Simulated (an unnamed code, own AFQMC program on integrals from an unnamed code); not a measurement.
**B₂H (doublet): quantum Monte Carlo beside coupled cluster at distance B1–B2 = 1.845 Å, 6-31G**

How near does AFQMC come to the top of the ladder for B₂H (doublet)?

Computed with the unnamed code, Gaussian basis, and an in-house AFQMC program on its integrals; all values are calculated. Level: 6-31G, frozen cores.

The runs, in order: Full CI; PBE (unrestricted); r2SCAN (unrestricted); CCSD(T) on UHF; PBE0 (unrestricted); Full CI; B3LYP (unrestricted); wB97M-V (unrestricted); B2PLYP (unrestricted); Full CI (quartet); CCSDT(Q) on UHF; CCSDTQ on UHF; Phaseless AFQMC, single-determinant trial on UHF; Phaseless AFQMC, CISD trial on UHF; CCSD(T) on ROHF; Full CI in the symmetry of the determinant; Full CI; CCSDT(Q) on ROHF; CCSDTQ on ROHF; Phaseless AFQMC, CISD trial on ROHF; Phaseless AFQMC, single-determinant trial on ROHF; Phaseless AFQMC, CISD trial on ROHF.

3 further runs of the same task are left out: 3 that didn't finish.

**1. The system**

The geometry derives from a PBE0/def2-TZVP stationary point (not a proven minimum). One bond is set to the value named and the two fragments are kept rigid.

3 atoms, charge 0, spin multiplicity 2.

Atoms are counted from 1 here; the program's logs count them from 0.

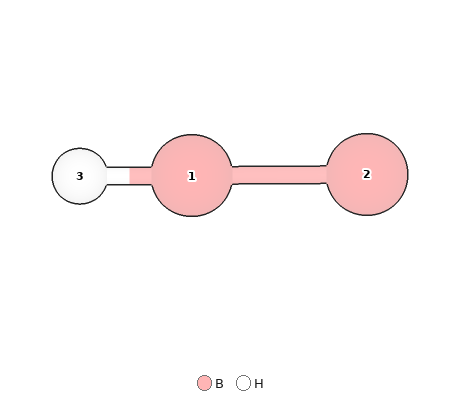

The geometry (boron pink, hydrogen white); atoms are numbered from 1 in the order of the file.

**2. Full CI**

Input file in.yaml:

```yaml
crystal:
  periodic: [false, false, false]
  atoms:
    - {symbol: B, position_ang: [0.000000, 0.000000, 0.222519]}
    - {symbol: B, position_ang: [0.000000, 0.000000, -1.622481]}
    - {symbol: H, position_ang: [0.000000, 0.000000, 1.399963]}
basis:
  gaussian: {orbitals: 6-31G}
magnetization: {spin_polarized: false, initial_magnetization: 1}
correlation: {method: fci, electrons: outside_noble_gas}
```

On the command line:

```sh
$ dft run in.yaml --threads 1 --pin off --events-out ev --progress --plain --max-ram 16896MiB --backend cuda --devices 0, --max-vram 18GiB
```

The log of the run (excerpt; [...] marks lines left out):

```text
Functional definition: HF
  name "HF"
  cite "Fock, Z. Phys. 61, 126 (1930) doi:10.1007/BF01340294"
  parent pbe
[...]
439 factors; integrals over basis functions are off by at most 2.2e-7 eV
[...]
mean field -1352.47583592 eV, -49.7025702291 hartree, gradient 8.1e-6 eV, S^2 0.750000; 7 other end points of the search recorded, 0 dependent functions left out
determinant -1352.47583592 eV, -49.7025702291 hartree, with singles and doubles -1355.35462318 eV, -49.8083637095 hartree
determinant -1351.35786537 eV, -49.6614855689 hartree, with singles and doubles -1354.76177708 eV, -49.7865770170 hartree
unrestricted determinant -1352.91019511 eV, -49.7185326347 hartree, S^2 1.4583
2 core orbitals not correlated: weight in the atoms' cores, before any rotation towards them, 1.000 or more for the frozen orbitals, at most 0.000 for the correlated occupied ones
reference -1352.47583592 eV, -49.7025702291 hartree; 4, 3 occupied and 14, 15 virtual orbitals, 439 factors
state -1355.47472041 eV, -49.8127772014 hartree
Total energy: -1355.47472041 eV, -49.8127772014 hartree
```

It took 5.5 s on 1 × NVIDIA H100 80GB HBM3 with 1 thread of AMD EPYC 7R13 (Zen 3), shared host; peak host memory 1.5 GiB.

From the report: 624,320 determinants, symmetry B2.

**3. PBE (unrestricted)**

in.yaml, as its differences from that of step 2:

```diff
@@ -8,3 +8,4 @@
   gaussian: {orbitals: 6-31G}
-magnetization: {spin_polarized: false, initial_magnetization: 1}
-correlation: {method: fci, electrons: outside_noble_gas}
+magnetization: {spin_polarized: true, initial_magnetization: 1}
+hamiltonian: {xc: {name: PBE}}
+output: {orbitals: {seedname: orbitals}}
```

On the command line:

```sh
$ dft run in.yaml --threads 1 --pin off --events-out ev --progress --plain --max-ram 5632MiB --backend cpu
```

The log of the run (excerpt; [...] marks lines left out):

```text
Functional definition: PBE
  name "PBE"
  cite "Perdew, Burke & Ernzerhof, Phys. Rev. Lett. 77, 3865 (1996) doi:10.1103/PhysRevLett.77.3865"
  parent pbe
[...]
284 factors; integrals over basis functions are off by at most 2.5e-4 eV
[...]
mean field -1359.18595472 eV, -49.9491625466 hartree, gradient 1.2e-5 eV, S^2 1.519569; 20 other end points of the search recorded, 0 dependent functions left out
reference -1359.18598213 eV, -49.9491635538 hartree; 6, 5 occupied and 14, 15 virtual orbitals, 284 factors
Total energy: -1359.18598213 eV, -49.9491635538 hartree
```

Run time: 2.1 s. Hardware: 1 thread of AMD EPYC 7R13 (Zen 3), shared host; peak memory 1.5 GiB.

From the report: ⟨S²⟩ of the determinant 1.520 (pure doublet: 0.75). The determinant is far from a pure spin state, so its energy mixes those of several spin states (harmless only where they are near-degenerate, as at dissociation).

**4. r2SCAN (unrestricted)**

in.yaml, as its differences from that of step 3:

```diff
@@ -9,3 +9,2 @@
 magnetization: {spin_polarized: true, initial_magnetization: 1}
-hamiltonian: {xc: {name: PBE}}
-output: {orbitals: {seedname: orbitals}}
+hamiltonian: {xc: {name: r2SCAN}}
```

Same command.

The log of the run (excerpt; [...] marks lines left out):

```text
Functional definition: r2SCAN
  name "r2SCAN"
  cite "Furness, Kaplan, Ning, Perdew & Sun, J. Phys. Chem. Lett. 11, 8208 (2020) doi:10.1021/acs.jpclett.0c02405"
  cite "Furness, Kaplan, Ning, Perdew & Sun, J. Phys. Chem. Lett. 11, 9248 (2020) doi:10.1021/acs.jpclett.0c03077"
  parent r2scan
[...]
284 factors; integrals over basis functions are off by at most 2.5e-4 eV
[...]
mean field -1360.62735750 eV, -50.0021331218 hartree, gradient 1.8e-5 eV, S^2 1.581097; 19 other end points of the search recorded, 0 dependent functions left out
reference -1360.62736445 eV, -50.0021333772 hartree; 6, 5 occupied and 14, 15 virtual orbitals, 284 factors
Total energy: -1360.62736445 eV, -50.0021333772 hartree
```

It took 4.4 s on 1 thread of AMD EPYC 7R13 (Zen 3), shared host; peak memory 1.5 GiB.

From the report: ⟨S²⟩ of the determinant 1.581 (pure doublet: 0.75). The determinant is far from a pure spin state, so its energy mixes those of several spin states (harmless only where they are near-degenerate, as at dissociation).

**5. CCSD(T) on UHF**

in.yaml, as its differences from that of step 4:

```diff
@@ -9,2 +9,2 @@
 magnetization: {spin_polarized: true, initial_magnetization: 1}
-hamiltonian: {xc: {name: r2SCAN}}
+correlation: {method: ccsd_t, electrons: outside_noble_gas, hamiltonian_folder: ham}
```

On the command line:

```sh
$ dft run in.yaml --threads 1 --pin off --events-out ev --progress --plain --max-ram 16896MiB --backend cuda --devices 0, --max-vram 18GiB
```

The log of the run (excerpt; [...] marks lines left out):

```text
Functional definition: HF
  name "HF"
  cite "Fock, Z. Phys. 61, 126 (1930) doi:10.1007/BF01340294"
  parent pbe
[...]
284 factors; integrals over basis functions are off by at most 2.5e-4 eV
[...]
mean field -1352.91018038 eV, -49.7185320935 hartree, gradient 2.8e-6 eV, S^2 1.458294; 24 other end points of the search recorded, 0 dependent functions left out
determinant -1352.91018038 eV, -49.7185320935 hartree, with singles and doubles -1355.43191467 eV, -49.8112041195 hartree
[...]
second order -1.66399837 eV of doubles, -0.00000000 eV of singles
cycle   1  -2.54715365 eV  change   -8.3e-7 eV  update   5.3e-6
[...]
cycle   5  -2.54716294 eV  change   -2.1e-6 eV  update   1.7e-6
perturbative correction -0.14459412 eV, -0.0053137359 hartree
WARN: the results are in doubt because among natural orbitals full CI differs from the method by +0.231 eV
Total energy: -1355.60193744 eV, -49.8174523411 hartree
In doubt: among natural orbitals full CI differs from the method by +0.231 eV
```

Run time: 7.5 s. Hardware: 1 × NVIDIA H100 80GB HBM3 with 1 thread of AMD EPYC 7R13 (Zen 3), shared host; peak host memory 1.5 GiB.

From the report: ⟨S²⟩ of the determinant 1.458 (pure doublet: 0.75); correlation -2.6918 eV; T1 0.060; largest double amplitude 0.22. The determinant is far from a pure spin state, so its energy mixes those of several spin states (harmless only where they are near-degenerate, as at dissociation). Mind the lines of doubt at the end of the log.

This run also writes the integrals to the folder ham.

**6. PBE0 (unrestricted)**

in.yaml, as its differences from that of step 5:

```diff
@@ -9,2 +9,3 @@
 magnetization: {spin_polarized: true, initial_magnetization: 1}
-correlation: {method: ccsd_t, electrons: outside_noble_gas, hamiltonian_folder: ham}
+hamiltonian: {xc: {name: PBE0}}
+output: {orbitals: {seedname: orbitals}}
```

On the command line:

```sh
$ dft run in.yaml --threads 1 --pin off --events-out ev --progress --plain --max-ram 5632MiB --backend cpu
```

The log of the run (excerpt; [...] marks lines left out):

```text
Functional definition: PBE0
  name "PBE0"
  cite "Adamo & Barone, J. Chem. Phys. 110, 6158 (1999) doi:10.1063/1.478522"
  cite "Perdew, Burke & Ernzerhof, Phys. Rev. Lett. 77, 3865 (1996) doi:10.1103/PhysRevLett.77.3865"
  parent pbe
[...]
284 factors; integrals over basis functions are off by at most 2.5e-4 eV
[...]
mean field -1359.44664881 eV, -49.9587428778 hartree, gradient 1.8e-5 eV, S^2 1.468566; 9 other end points of the search recorded, 0 dependent functions left out
reference -1359.44666913 eV, -49.9587436244 hartree; 6, 5 occupied and 14, 15 virtual orbitals, 284 factors
Total energy: -1359.44666913 eV, -49.9587436244 hartree
```

Run time: 1.1 s. Hardware: 1 thread of AMD EPYC 7R13 (Zen 3), shared host; peak memory 1.5 GiB.

From the report: ⟨S²⟩ of the determinant 1.469 (pure doublet: 0.75). The determinant is far from a pure spin state, so its energy mixes those of several spin states (harmless only where they are near-degenerate, as at dissociation).

**7. Full CI**

Input file in.yaml:

```yaml
hamiltonian:
  integrals:
    folder: ../ham
correlation: {method: fci}
```

On the command line:

```sh
$ dft run in.yaml --threads 1 --pin off --events-out ev --progress --plain --max-ram 16896MiB --backend cuda --devices 0, --max-vram 18GiB
```

The log of the run:

```text
Functional definition: HF
  name "HF"
  cite "Fock, Z. Phys. 61, 126 (1930) doi:10.1007/BF01340294"
  parent pbe
  exchange = exact_x
  correlation = 0
reference -1352.91018038 eV, -49.7185320935 hartree; 4, 3 occupied and 14, 15 virtual orbitals, 284 factors
state -1356.08242800 eV, -49.8351100435 hartree
Total energy: -1356.08242800 eV, -49.8351100435 hartree
```

Run time: 1.2 s. Hardware: 1 × NVIDIA H100 80GB HBM3 with 1 thread of AMD EPYC 7R13 (Zen 3), shared host; peak host memory 1.5 GiB.

From the report: 2,496,960 determinants.

**8. B3LYP (unrestricted)**

Input file in.yaml:

```yaml
crystal:
  periodic: [false, false, false]
  atoms:
    - {symbol: B, position_ang: [0.000000, 0.000000, 0.222519]}
    - {symbol: B, position_ang: [0.000000, 0.000000, -1.622481]}
    - {symbol: H, position_ang: [0.000000, 0.000000, 1.399963]}
basis:
  gaussian: {orbitals: 6-31G}
magnetization: {spin_polarized: true, initial_magnetization: 1}
hamiltonian: {xc: {name: B3LYP}}
```

On the command line:

```sh
$ dft run in.yaml --threads 1 --pin off --events-out ev --progress --plain --max-ram 5632MiB --backend cpu
```

The log of the run (excerpt; [...] marks lines left out):

```text
Functional definition: B3LYP
  name "B3LYP"
  cite "Stephens, Devlin, Chabalowski & Frisch, J. Phys. Chem. 98, 11623 (1994) doi:10.1021/j100096a001"
  cite "Becke, Phys. Rev. A 38, 3098 (1988) doi:10.1103/PhysRevA.38.3098"
  cite "Lee, Yang & Parr, Phys. Rev. B 37, 785 (1988) doi:10.1103/PhysRevB.37.785"
  cite "Vosko, Wilk & Nusair, Can. J. Phys. 58, 1200 (1980) doi:10.1139/p80-159"
[...]
284 factors; integrals over basis functions are off by at most 2.5e-4 eV
[...]
mean field -1361.75946974 eV, -50.0437374794 hartree, gradient 4.6e-5 eV, S^2 1.395180; 10 other end points of the search recorded, 0 dependent functions left out
reference -1361.75966048 eV, -50.0437444886 hartree; 6, 5 occupied and 14, 15 virtual orbitals, 284 factors
Total energy: -1361.75966048 eV, -50.0437444886 hartree
```

Run time: 1.2 s. Hardware: 1 thread of AMD EPYC 7R13 (Zen 3), shared host; peak memory 1.5 GiB.

From the report: ⟨S²⟩ of the determinant 1.395 (pure doublet: 0.75). The determinant is far from a pure spin state, so its energy mixes those of several spin states (harmless only where they are near-degenerate, as at dissociation).

**9. wB97M-V (unrestricted)**

in.yaml, as its differences from that of step 8:

```diff
@@ -9,2 +9,3 @@
 magnetization: {spin_polarized: true, initial_magnetization: 1}
-hamiltonian: {xc: {name: B3LYP}}
+hamiltonian: {xc: {name: wB97M-V}}
+output: {orbitals: {seedname: orbitals}}
```

The command is unchanged.

The log of the run (excerpt; [...] marks lines left out):

```text
Functional definition: wB97M-V
  name "wB97M-V"
  cite "Mardirossian & Head-Gordon, J. Chem. Phys. 144, 214110 (2016) doi:10.1063/1.4952647"
  cite "Becke, J. Chem. Phys. 107, 8554 (1997) doi:10.1063/1.475007"
  cite "Vydrov & Van Voorhis, J. Chem. Phys. 133, 244103 (2010) doi:10.1063/1.3521275"
  # Of w^i u^j: cxij and so on, Table III.
[...]
  gx(w, u) = 1 - cx + cx01*u + cx10*w
[...]
284 factors; integrals over basis functions are off by at most 2.5e-4 eV
91 factors; integrals over basis functions are off by at most 8.7e-6 eV
[...]
mean field -1360.52938717 eV, -49.9985327785 hartree, gradient 3.5e-6 eV, S^2 0.949032; 7 other end points of the search recorded, 0 dependent functions left out
reference -1360.52941243 eV, -49.9985337069 hartree; 6, 5 occupied and 14, 15 virtual orbitals, 284 factors
Total energy: -1360.52941243 eV, -49.9985337069 hartree
```

Run time: 2.5 s. Hardware: 1 thread of AMD EPYC 7R13 (Zen 3), shared host; peak memory 1.5 GiB.

From the report: ⟨S²⟩ of the determinant 0.949 (pure doublet: 0.75).

**10. B2PLYP (unrestricted)**

in.yaml, as its differences from that of step 9:

```diff
@@ -9,3 +9,3 @@
 magnetization: {spin_polarized: true, initial_magnetization: 1}
-hamiltonian: {xc: {name: wB97M-V}}
-output: {orbitals: {seedname: orbitals}}
+hamiltonian: {xc: {name: B2PLYP}}
+correlation: {electrons: outside_noble_gas}
```

The command is unchanged.

The log of the run (excerpt; [...] marks lines left out):

```text
Functional definition: B2PLYP
  name "B2PLYP"
  cite "Grimme, J. Chem. Phys. 124, 034108 (2006) doi:10.1063/1.2148954"
  cite "Becke, Phys. Rev. A 38, 3098 (1988) doi:10.1103/PhysRevA.38.3098"
  cite "Lee, Yang & Parr, Phys. Rev. B 37, 785 (1988) doi:10.1103/PhysRevB.37.785"
[...]
284 factors; integrals over basis functions are off by at most 2.5e-4 eV
[...]
mean field -1358.66644702 eV, -49.9300709906 hartree, gradient 1.6e-6 eV, S^2 1.382824; 8 other end points of the search recorded, 0 dependent functions left out
2 core orbitals not correlated: weight in the atoms' cores, before any rotation towards them, 1.000 or more for the frozen orbitals, at most 0.000 for the correlated occupied ones
reference -1358.66656648 eV, -49.9300753808 hartree; 4, 3 occupied and 14, 15 virtual orbitals, 284 factors
second order -2.40068276 eV of doubles, -0.00000000 eV of singles
Total energy: -1359.31475082 eV, -49.9538957161 hartree
```

Wall time 1.1 s (1 thread of AMD EPYC 7R13 (Zen 3), shared host); peak memory 1.5 GiB.

From the report: ⟨S²⟩ of the determinant 1.383 (pure doublet: 0.75). The determinant is far from a pure spin state, so its energy mixes those of several spin states (harmless only where they are near-degenerate, as at dissociation).

(Continued in part 2 of 3.)
